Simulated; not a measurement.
# Relaxation around N on the F site in LiF

N on the F site in LiF, a crystal with space group Fm3̄m: charge state −1, in a supercell of 54 atoms whose total spin moment was set to 1 μB. The atoms were relaxed with PBEsol.

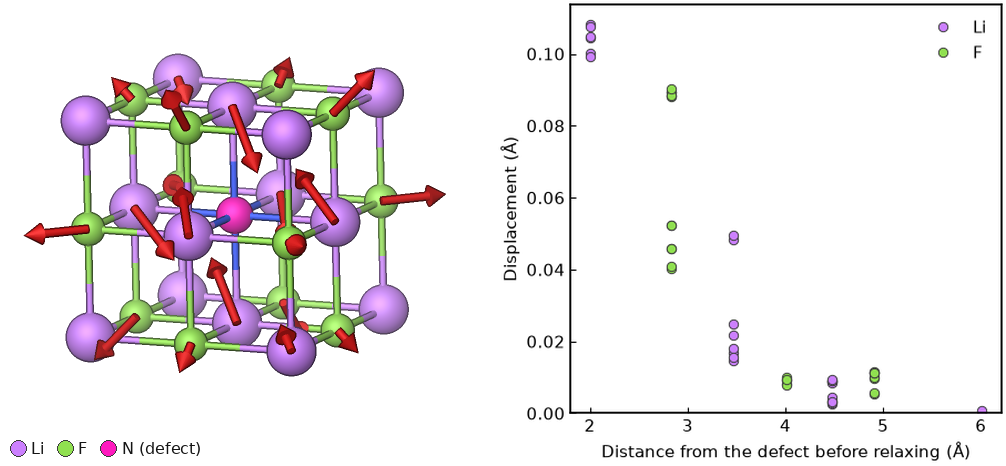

Left: the surroundings of the defect before relaxing, with arrows 14 times as long as the displacements. Right: how far each other atom moves.

The nearest neighbours of the N atom are six Li. Their distance from it shrinks from 2.00 to 1.93 Å on average. The largest displacement of another atom is 0.11 Å; beyond 4.2 Å, half the shortest distance between a defect and its periodic image, no atom moves by more than 0.02 Å.

Measured cost: 66 s on 4 threads of Arm Neoverse V1, shared host (relaxation of atoms, PBEsol, spin-polarised, Li27NF26, 54 atoms, charge -1, k-mesh 1×1×1, cutoff 420 eV).
